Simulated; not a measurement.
# H_O (0) in a 56-atom cell of Na2WO4 (Fd-3m), part 2 of 2

How does the lattice of Na2WO4 (Fd-3m) respond to H_O at charge 0, and which states lie at the filling edge? The model is a cell of 56 host atoms with 1 O taken out and 1 H put in.

Plane-wave PAW DFT, PBEsol; relaxation and single points of a defect supercell.

So far: Starting point; Geometry, PBEsol.

## (3) Single point on the relaxed structure

Level of this step: plane-wave PAW DFT, PBEsol; single point of a neutral defect supercell on the structure relaxed with PBEsol.

Defect states can disperse in a cell of this size, so the energy is taken again at a 2×2×2 shifted mesh, on the relaxed structure. This run also reports how far each state near the gap is spread, and the spin density at the nuclei.

The sampling is now a 2×2×2 shifted mesh.

File q0_M1.point/input.yaml:

```yaml
crystal:
  checkpoint: "../q0_M1.relax.run"
  host: checkpoint
basis:
  ecutwfc: 420
  xc_grid: 2
hamiltonian:
  xc: pbesol
kpoints:
  mp_grid: { grid: [2, 2, 2], shift: [0.5, 0.5, 0.5] }
magnetization:
  spin_polarized: true
  initial_magnetization: 1
  spin_locking: { lock_magnetization: hard }
scf:
  occupations: { method: fermi_dirac, width: 0.01 }
  max_iter: 60
output:
  forces: true
  eigenvalues: true
  charged_corrections:
    epsilon: 2.87
    static_epsilon: 6.09
    defect_position: [0.386712, 0.386712, 0.386712]
  eigenstates: { localisation: true }
  populations: true
  efg: {}
checkpoint:
  read: "../q0_M1.relax.run"
  write: "../q0_M1.point.run"
  compress: false
  write_wavefunctions: false
  write_every: 100000
```

The run is started by

```bash
$ dft run input.yaml --threads 4 --pin off --max-ram 7536MiB --backend cpu --events-out ev --progress --plain --runs-dir out
```

Numbers of over 12 decimals in the logs are rounded to 6 here.

The program printed:

```text
[...]
crystal.checkpoint: the structure is that of <dir>, a `relax` run, at its step 7: its result, under pbesol at a charge of 0 e; 56 atoms read, 0 with a starting moment; crystal.structure_sha256 for this input is
W: output.efg is read without spin–orbit coupling, which moves field gradients at and beside such atoms by some per cent and up to a factor of two; PAW files take it under magnetization.noncollinear and magnetization.spin_orbit
[...]
Crystal: 56 atoms, lattice volume = 755.835 Å³
Basis set: ecut = 420 eV, 14771 PW (Γ), exchange–correlation on 128×128×128 points (8 copies of the dense FFT grid, shifted against one another)
Bands: 278, of which v1, the nominal top of the filled ones, is band 222 counted from 1 (221 counted from 0)
Symmetry: 1 space group operations
[...]
k-points: 4 of 8 (time reversal used)
[...]
Starting moments: Σ|m| = 1 μB on 56 of 56 sites; this step starts from the density that it was given
[...]
SCF iter   6: F=-123105.108934 eV  HF=-123105.108934 eV  |F-HF|=7.65e-8  |Δ(HF+E_count)|=   5.42e-8  Δρ=1.78e-6 (↑1.78e-6 ↓1.73e-6)  dr2=9.38e-8  dr2_m=5.65e-10  M=1.000 μB ∫|m|=1.089 μB  ethr=2.26e-11  ⟨swp⟩=5.1  Hψ=6669  notcnv=0
SCF 1 converged in 6 iterations: F = -123105.108934 eV  dr2 = 9.38e-8
[...]
SCF converged after 6 iterations
Stability checked in part: among states of this total moment the steps that led to this state did not find it unstable. No probe was made; neither looks for a lower state of another moment (fixed_total_moment; see scf.lower_state_search)
Magnetization: 1.0000 μB (222.0000 up, 221.0000 down)
Absolute magnetization: 1.0918 μB (∫|ρ↑−ρ↓|, with the PAW one-centre terms)
[...]
Per-site moments (μB) at R_I (Å): [(-1.6423322915072765e-6, 0.956119), (7.752937814227672e-5, 0.978311), (1.972120128625801e-5, 0.964117), [... 53 left out ...]
Free energy (F): -123105.108934 eV
[...]
Internal energy: -123105.108934 eV  (E = F + TS)
E sigma→0 (E₀):  -123105.108934 eV
Fermi energy:    8.593847 (↑ 8.593847, ↓ 6.847201) eV
[...]
--- Forces (eV/Å), atoms counted from 1 ---
  atom   1  Na    -0.00105806    -0.00584037    -0.00242230
  atom   2  Na    -0.00024357     0.00016588     0.00115621
  [... 2 atoms left out ...]
  atom   5  Na    -0.00480563    -0.00061001    -0.00092280
  [... 3 atoms left out ...]
  atom   9  Na     0.00142347    -0.00141297    -0.00160326
  [... 14 atoms left out ...]
  atom  24  W      0.01479749     0.01266974     0.00544507
  [... 4 atoms left out ...]
  atom  29  O     -0.00840560     0.00441235    -0.00165671
  [... 4 atoms left out ...]
  atom  34  O     -0.00192037     0.00005938     0.00315490
  [... 7 atoms left out ...]
  atom  42  O      0.00426439    -0.00594143    -0.00234647
  [... 4 atoms left out ...]
  atom  47  O     -0.00824823     0.00178313     0.00138221
  [... 4 atoms left out ...]
  atom  52  O     -0.00782648    -0.00162562     0.00785439
  atom  53  H     -0.00194924    -0.00146954    -0.00013825
  [... 3 atoms left out ...]
  max |Σ_I F_I| component: 6.72e-5 eV/Å
--- PAW observables at the nuclei: V_zz in 10²¹ V/m², potentials from the cell's mean, atoms counted from 1 ---
  atom   1  Na V_zz =    +1.265657   η = 0.4199   by run symmetry: allowed
            electrostatic potential = -979.452606 V   contact ρ = 5876.084812 e/Å³   contact ρ_s (e/Å³): all electrons -0.001866, valence -0.001729
  [... 6 lines on atoms farther from the defect left out ...]
  atom   5  Na V_zz =    +1.269260   η = 0.4267   by run symmetry: allowed
[...]
atom   9  Na V_zz =    +1.175543   η = 0.4309   by run symmetry: allowed
[...]
atom  24  W  V_zz =   -27.969139   η = 0.8186   by run symmetry: allowed
[...]
atom  29  O  V_zz =    +1.834718   η = 0.2212   by run symmetry: allowed
[...]
atom  34  O  V_zz =    +1.802058   η = 0.2134   by run symmetry: allowed
[...]
atom  42  O  V_zz =    +3.641367   η = 0.5498   by run symmetry: allowed
[...]
atom  47  O  V_zz =    +3.000801   η = 0.7368   by run symmetry: allowed
[...]
atom  52  O  V_zz =    +3.273456   η = 0.5897   by run symmetry: allowed
[...]
atom  53  H  V_zz =    +1.086714   η = 0.2093   by run symmetry: allowed
[...]
--- Band table (eV; the first three rows and the last of 8) ---
[...]
[... further k-points left out ...]
--- Löwdin populations: 56 sites ---
  site symbol       q [e]    m [muB]
     0     Na      8.2652     0.0011
     1     Na      8.2622     0.0003
  [... 2 atoms left out ...]
     4     Na      8.2654     0.0020
  [... 3 atoms left out ...]
     8     Na      8.2638     0.0020
  [... 14 atoms left out ...]
    23      W     12.6635     0.6696
  [... 4 atoms left out ...]
    28      O      6.7448     0.0072
  [... 4 atoms left out ...]
    33      O      6.7424     0.0002
  [... 7 atoms left out ...]
    41      O      6.7248    -0.0101
  [... 4 atoms left out ...]
    46      O      6.7326     0.0038
  [... 4 atoms left out ...]
    51      O      6.7896     0.2115
    52      H      1.2610     0.0017
  [... 3 atoms left out ...]
  spilling = 0.004619 (of n_electrons = 443.000000)
```

Run time: 2 min. Hardware: 4 threads of Arm Neoverse V1, shared host; peak memory 4.2 GiB; 7.4 min of CPU time.

Under PBEsol at a 2×2×2 shifted mesh the largest force component on this structure is 0.02 eV/Å.

States next to the filling edge at the first k-point, on the run's own zero (eigenstates.tsv). The participation number counts the atoms that a state is spread over, of 56; bands count from 0.

```csv
spin,band,energy (eV),occupation,participation,largest share on,share
down,215,4.168,1.00,21.3,O33,0.09
down,216,4.191,1.00,25.8,O51,0.08
down,217,4.201,1.00,28.0,O40,0.06
down,218,4.210,1.00,25.7,O36,0.06
down,219,4.431,1.00,4.5,O52,0.44
down,220,4.574,1.00,2.7,O52,0.59
down,221,9.149,0.00,4.3,W24,0.43
down,222,9.158,0.00,4.2,W24,0.44
down,223,9.451,0.00,24.3,W24,0.10
down,224,9.532,0.00,15.4,W23,0.15
down,225,9.537,0.00,14.8,W21,0.18
up,216,4.168,1.00,24.5,O40,0.09
up,217,4.188,1.00,25.3,O51,0.08
up,218,4.208,1.00,26.1,O43,0.06
up,219,4.261,1.00,13.1,O52,0.17
up,220,4.491,1.00,3.0,O52,0.56
up,221,8.280,1.00,3.7,W24,0.45
up,222,8.918,0.00,3.8,W24,0.45
up,223,9.380,0.00,17.6,W24,0.17
up,224,9.529,0.00,15.6,W22,0.14
up,225,9.534,0.00,14.7,W21,0.17
up,226,9.558,0.00,18.9,W22,0.14
```

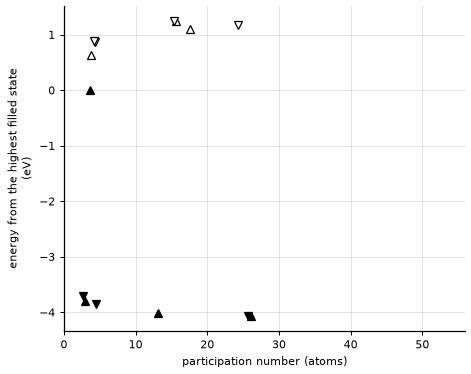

States next to the filling edge at the first k-point: energy against spread. Filled marks are occupied, open marks empty; triangles up and down are the spins.

Under PBEsol at the first k-point of a 2×2×2 shifted mesh, the highest filled state is spin up, spread over 4 of 56 atoms, and the lowest empty one, 0.64 eV above it, is spin up, spread over 4 of 56 atoms.

Valence electrons by atom (Löwdin), nearest atoms first, with the excess over far atoms of the same element, which can also hold differences between inequivalent host sites (the log counts sites from 0):

```
atom  distance from the centre (Å)  electrons  excess
 H53                          0.39      1.261       -
 W24                          1.96     12.664   0.396
 Na1                          2.49      8.265   0.000
 Na5                          2.50      8.265   0.001
 Na9                          2.52      8.264  -0.001
 O52                          2.89      6.790   0.056
 O42                          3.03      6.725  -0.009
 O47                          3.04      6.733  -0.001
```

The largest moments in the atoms' spheres: W24 0.22, O52 0.16, H53 0.02, O42 -0.01, O25 0.01, O29 0.01 μB.

Contact couplings A = (2/3) μ0 ge μB gN μN ρs / (2S h), for each element's most abundant magnetic isotope:

```csv
atom,isotope,distance from the centre (Å),contact spin density (e/Å³),A (MHz)
W24,183W,1.96,4.14,115.7
Na16,23Na,3.82,0.0837,14.7
W17,183W,3.66,0.347,9.7
O52,17O,2.89,0.107,-9.6
O25,17O,3.20,0.104,-9.4
O29,17O,3.19,0.102,-9.1
H53,1H,0.39,0.0116,7.7
O33,17O,5.33,0.0574,-5.2
O37,17O,4.28,0.0464,-4.2
Na9,23Na,2.52,0.0212,3.7
```

From the caveats of place-levels on the PBEsol run of this state at a 2×2×2 shifted mesh, each cut to its opening words:

- charge 0 (1 μB): its alignment with the host at atomic sites is doubtful: the mean over the far sites moves by +0.0574 eV from their farther parts to their nearer, more than [...]

## (4) What came out

```yaml
charge: 0
total_moment: 1.00 μB, locked in the input
energy_gained_in_the_first_finished_relaxation_of_this_state_as_set_up: 1.50 eV, from the randomly displaced start
largest_displacement_from_the_ideal_sites: 0.38 Å
neighbours_of_h53: W 1.75, Na 2.48, O 2.52, Na 2.75, Na 2.81, O 2.91, O 2.96, O 2.97 Å
move_of_h53_off_its_site: 0.39 Å
highest_filled_state_at_the_first_k_point: spin up, spread over 4 of 56 atoms
lowest_empty_state_at_the_first_k_point: 0.64 eV above it, spin up, spread over 4 of 56 atoms
largest_contact_hyperfine_coupling: 116 MHz (183W, W24)
```

**Reading.** At charge 0 the cell relaxes by 1.50 eV from its start (a figure that depends in part on that start) in its first finished relaxation; after the last one (PBEsol) atoms stand up to 0.38 Å from the ideal sites; at the first k-point the highest filled state is spread over 4 of 56 atoms and the lowest empty one lies 0.64 eV above it. place-levels (PBEsol) holds charge 0 at 1 μB, and puts (+1/0) at 3.60 eV and (0/−1) at 4.28 eV above the valence top, with a gap of 4.98 eV. The energy fell by 1.505 eV from the randomly displaced start; against the sites as typed, H53 ends farthest off, by 0.38 Å, once the mean shift is taken out. Limits: PBEsol makes the gap too small and tends to spread out bound carriers; spin–orbit coupling, which can matter with heavy atoms, is left out.

[Logs are printed without paths, hosts, clocks, repeated set-up lines and the standing remarks that a program may print on its own settings, such as how far it seeks lower states.]

[Hosts, paths, dates, database ids (printed as entryN), source tags and the programs' standing remarks are cut or masked in the printed files.]

[A defect's name tells the site on which it was built; relaxed atoms can leave that site.]

[For some hosts the program warned that the k-mesh of the response run may be too coarse for force constants and the static dielectric constant; such warnings are not shown here.]
